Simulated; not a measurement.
# Ga_Li (+2) in a 54-atom cell of LiF (Fm-3m), part 2 of 2

Wanted: the geometry of Ga_Li at charge +2 in LiF (Fm-3m), and the states that it brings. We take a cell of 54 host atoms with 1 Li taken out and 1 Ga put in.

Plane-wave PAW DFT, PBEsol; relaxation and single points of a defect supercell at fixed charge in a uniform background.

So far: Set-up; Relaxing the atoms, PBEsol.

## Step 3: Single point on the relaxed structure

Level of this step: plane-wave PAW DFT, PBEsol; single point of a charged defect supercell on the structure relaxed with PBEsol; PAW set soft_1.

Defect states can disperse in a cell of this size, so the energy is taken again at a 2×2×2 shifted mesh, on the relaxed structure. This run also reports how far each state near the gap is spread.

The sampling is now a 2×2×2 shifted mesh.

qp2.point/input.yaml reads:

```yaml
crystal:
  checkpoint: "../qp2.relax.run"
  host: checkpoint
total_charge: 2
basis:
  ecutwfc: 420
  xc_grid: 2
hamiltonian:
  xc: pbesol
  pseudopotentials: { kind: paw, paw: { folder: soft_1 }, xc_functional: pbe }
kpoints:
  mp_grid: { grid: [2, 2, 2], shift: [0.5, 0.5, 0.5] }
scf:
  occupations: { method: fermi_dirac, width: 0.01 }
  max_iter: 60
output:
  forces: true
  eigenvalues: true
  charged_corrections:
    epsilon: 2.09
    static_epsilon: 9.46
    defect_position: [0.666667, 0.666667, 0.333333]
  eigenstates: { localisation: true }
  populations: true
  band_densities: [{ bands: [v1, v1] }, { bands: [c1, c1] }]
  write_density: true
  write_potential: true
  volumetric_format: npy
checkpoint:
  read: "../qp2.relax.run"
  write: "../qp2.point.run"
  compress: false
  write_wavefunctions: false
  write_every: 100000
```

Run with:

```sh
> dft run input.yaml --threads 4 --pin off --max-ram 7536MiB --backend cpu --events-out ev --progress --plain --runs-dir out
```

Numbers of over 12 decimals in the logs are rounded to 6 here.

Log:

```text
[...]
crystal.checkpoint: the structure is that of <dir>, a `relax` run, at its step 5: its result, under pbesol at a charge of 2 e; 54 atoms read, 0 with a starting moment; crystal.structure_sha256 for this input is
[...]
Crystal: 54 atoms, lattice volume = 434.138 Å³
Basis set: ecut = 420 eV, 8441 PW (Γ), exchange–correlation on 120×120×120 points (8 copies of the dense FFT grid, shifted against one another)
Bands: 193, of which v1, the nominal top of the filled ones, is band 139 counted from 1 (138 counted from 0)
Symmetry: 1 space group operations
[...]
k-points: 4 of 8 (time reversal used)
[...]
iter 1 solved again at ethr=8.79e-7 eV; its pass at ethr=3.10e-3 eV (dr2=2.44e-3 eV) is discarded
[...]
SCF iter   6: F=-30725.437044 eV  HF=-30725.437044 eV  |F-HF|=2.84e-9  |Δ(HF+E_count)|=   7.35e-8  Δρ=2.98e-6  dr2=2.46e-8  ethr=3.60e-11  ⟨swp⟩=7.2  Hψ=3371  notcnv=0
SCF 1 converged in 6 iterations: F = -30725.437044 eV  dr2 = 2.46e-8
[...]
SCF converged after 6 iterations
Free energy (F): -30725.437044 eV
[...]
Internal energy: -30725.437044 eV  (E = F + TS)
E sigma→0 (E₀):  -30725.437044 eV
Fermi energy:    4.894616 eV
[...]
--- Forces (eV/Å), atoms counted from 1 ---
  atom   1  Li    -0.00075746     0.00304052     0.00065544
  atom   2  F      0.00117528    -0.00067823     0.00124990
  [... 25 atoms left out ...]
  atom  28  F      0.00601183     0.00563226    -0.02037309
  [... 3 atoms left out ...]
  atom  32  F      0.00732314    -0.01736687     0.00612084
  [... 1 atom left out ...]
  atom  34  F      0.02084268    -0.00817297    -0.00629992
  atom  35  Li    -0.00300606     0.00256590     0.00215721
  [... 8 atoms left out ...]
  atom  44  F     -0.02004463     0.00537214     0.00766350
  [... 1 atom left out ...]
  atom  46  F     -0.00537454     0.01851706    -0.00461599
  atom  47  Li    -0.00123506    -0.00181987     0.00154460
  [... 2 atoms left out ...]
  atom  50  F     -0.00515304    -0.00856958     0.02024338
  atom  51  Ga     0.00074513     0.00003191    -0.00213686
  [... 1 atom left out ...]
  atom  53  Li    -0.00231883    -0.00298414    -0.00026411
  [... 1 atom left out ...]
  max |Σ_I F_I| component: 5.09e-6 eV/Å
--- Charged-cell corrections in eV (Makov–Payne, q = +2.000 e, ε = 2.090 of the electrons, 9.460 with the ions) ---
[...]
E_corr1          = +5.256127  (monopole, q²α_M/2εL)
  F Makov-Payne    = n/a  (the rows are of the electrons' constant alone; dft place-levels tells what screens the charge)
[...]
--- Band table (eV) ---
[...]
[... further k-points left out ...]
--- Löwdin populations: 54 sites ---
  site symbol       q [e]
     0     Li      2.2094
     1      F      7.7136
  [... 25 atoms left out ...]
    27      F      7.5426
  [... 3 atoms left out ...]
    31      F      7.5427
  [... 1 atom left out ...]
    33      F      7.5425
    34     Li      2.2037
  [... 8 atoms left out ...]
    43      F      7.5426
  [... 1 atom left out ...]
    45      F      7.5427
    46     Li      2.2037
  [... 2 atoms left out ...]
    49      F      7.5426
    50     Ga     11.8764
  [... 1 atom left out ...]
    52     Li      2.2038
  [... 1 atom left out ...]
  spilling = 0.005359 (of n_electrons = 278.000000)
--- Band densities, each state counted as filled ---
  window                                       electrons  max residual (eV)  cut levels
  bands: [v1, v1]                               2.000000             3.1e-9           1
  bands: [c1, c1]                               2.000000             1.8e-4           0
```

Elapsed: 29 s, on 4 threads of Arm Neoverse V1, shared host; peak memory 1.8 GiB.

Under PBEsol at a 2×2×2 shifted mesh the largest force component on this structure is 0.02 eV/Å.

From eigenstates.tsv, first k-point; energies on the run's zero. The participation number counts the atoms that a state is spread over, of 54; bands count from 0.

```csv
spin,band,energy (eV),occupation,participation,largest share on,share
both,133,1.286,2.00,14.1,F20,0.13
both,134,1.315,2.00,18.1,F30,0.08
both,135,1.369,2.00,15.9,F18,0.10
both,136,1.369,2.00,15.9,F4,0.11
both,137,1.422,2.00,19.2,F52,0.08
both,138,1.422,2.00,19.1,F26,0.08
both,139,8.355,0.00,7.4,Ga51,0.31
both,140,11.139,0.00,47.1,Ga51,0.06
both,141,11.656,0.00,44.7,Ga51,0.06
both,142,11.702,0.00,29.0,Ga51,0.09
both,143,11.702,0.00,29.0,Ga51,0.09
```

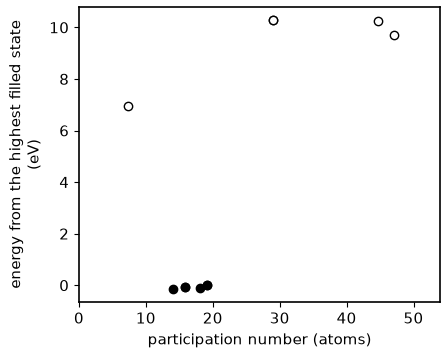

States next to the filling edge at the first k-point: energy against spread. Filled marks are occupied, open marks empty.

Under PBEsol at the first k-point of a 2×2×2 shifted mesh, the highest filled state is spread over 19 of 54 atoms, and the lowest empty one, 6.93 eV above it, is spread over 7 of 54 atoms.

Valence electrons by atom (Löwdin), nearest atoms first, with the excess over far atoms of the same element, which can also hold differences between inequivalent host sites (the log counts sites from 0):

```csv
atom,distance from the centre (Å),electrons,excess
Ga51,0.01,11.876,-
F46,1.89,7.543,-0.171
F34,1.89,7.543,-0.172
F28,1.89,7.543,-0.172
F50,1.90,7.543,-0.172
F44,1.90,7.543,-0.172
F32,1.90,7.543,-0.172
Li53,2.96,2.204,-0.009
```

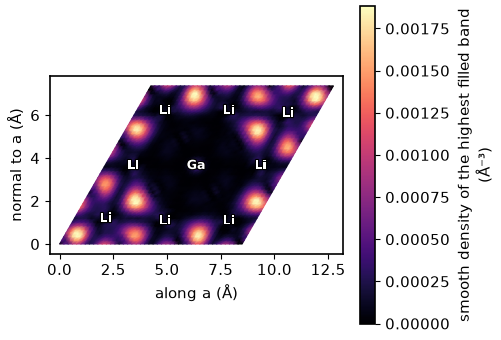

Smooth density of the highest filled band in the ac plane at fractional y = 0.667, through the centre, with atoms of Li and Ga within 0.45 Å of it.

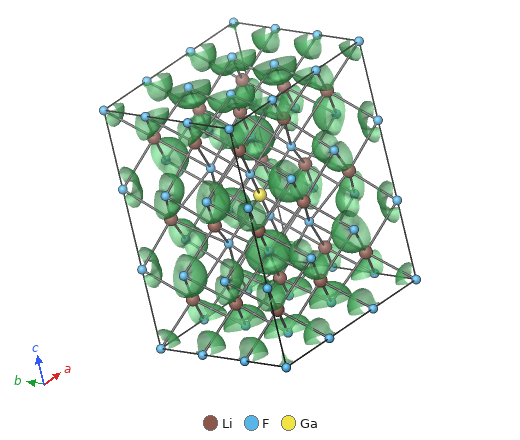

Surface of smooth density of the highest filled band = 0.017 Å⁻³, which holds about 70 % of the integral of its size. Bonds to atoms that aren't drawn are left out.

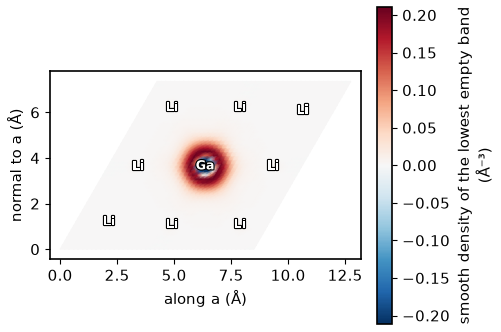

Smooth density of the lowest empty band in the ac plane at fractional y = 0.667, through the centre, with atoms of Li and Ga within 0.45 Å of it.

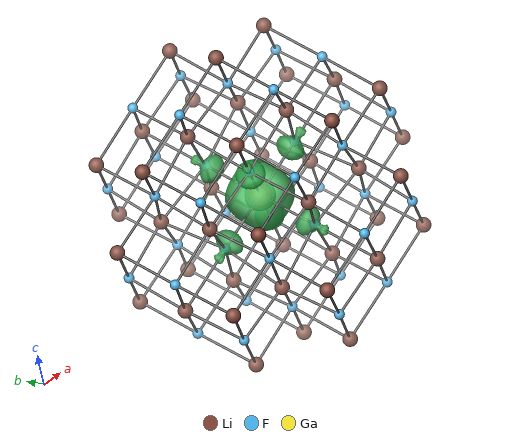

Surfaces of smooth density of the lowest empty band = ±0.1 Å⁻³, which hold about 50 % of the integral of its size. The two colours are the two signs. Atoms within 5.5 Å of the centre are drawn.

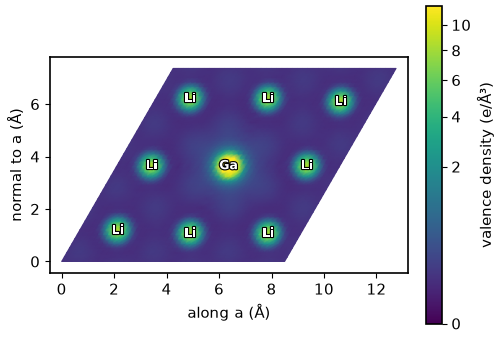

Valence density in the ac plane at fractional y = 0.667, through the centre, with atoms of Li and Ga within 0.45 Å of it. It is the smooth field of the valence electrons, not physical close to the nuclei. The colour scale is stretched toward low values.

From the caveats of place-levels on the PBEsol run of this state at a 2×2×2 shifted mesh, each cut to its opening words:

- charge +2: it parts from the run at its places by a charge that spreads by about 1.4 Å along one vector (1.2 Å or more is wide), by its potential at epsilon 2.09, taken [...]
- charge +2: its alignment with the host at atomic sites is doubtful: the cell is too small to show whether the defect's potential has decayed: take a larger one

## Step 4: Summary of results

```yaml
charge: +2
total_moment: none, the run has no spin polarisation
energy_gained_in_the_first_finished_relaxation_of_this_state_as_set_up: 2.46 eV, from the randomly displaced start
largest_displacement_from_the_ideal_sites: 0.13 Å
neighbours_of_ga51: F 1.90, F 1.90, F 1.90, F 1.90, F 1.90, F 1.90 Å
move_of_ga51_off_its_site: 0.00 Å
highest_filled_state_at_the_first_k_point: spread over 19 of 54 atoms
lowest_empty_state_at_the_first_k_point: 6.93 eV above it, spread over 7 of 54 atoms
```

In words: At charge +2 the cell relaxes by 2.46 eV from its start (a figure that depends in part on that start) in its first finished relaxation; after the last one (PBEsol) atoms stand up to 0.13 Å from the ideal sites; at the first k-point the highest filled state is spread over 19 of 54 atoms and the lowest empty one lies 6.93 eV above it. place-levels (PBEsol) holds charge +2 at 0 μB, and puts (+2/+1) at 5.00 eV (no change of the lowest state) above the valence top, with a gap of 9.06 eV. The energy fell by 2.458 eV from the randomly displaced start; against the sites as typed, Li15 ends farthest off, by 0.13 Å, once the mean shift is taken out. Against a neutral run at the same places, place-levels reads the difference in charge as wide (1.40 Å where it is widest against the cell, wide from 1.20 Å); the carrier so read can be that of either run. Keep in mind: the images are only 8.5 Å apart; PBEsol makes the gap too small and tends to spread out bound carriers.

[Logs are printed without paths, hosts, clocks, repeated set-up lines and the standing remarks that a program may print on its own settings, such as how far it seeks lower states.]

[Hosts, paths, dates, database ids (printed as entryN), source tags and the programs' standing remarks are cut or masked in the printed files.]

[A defect's name tells the site on which it was built; relaxed atoms can leave that site.]

[For some hosts the program warned that the k-mesh of the response run may be too coarse for force constants and the static dielectric constant; such warnings are not shown here.]
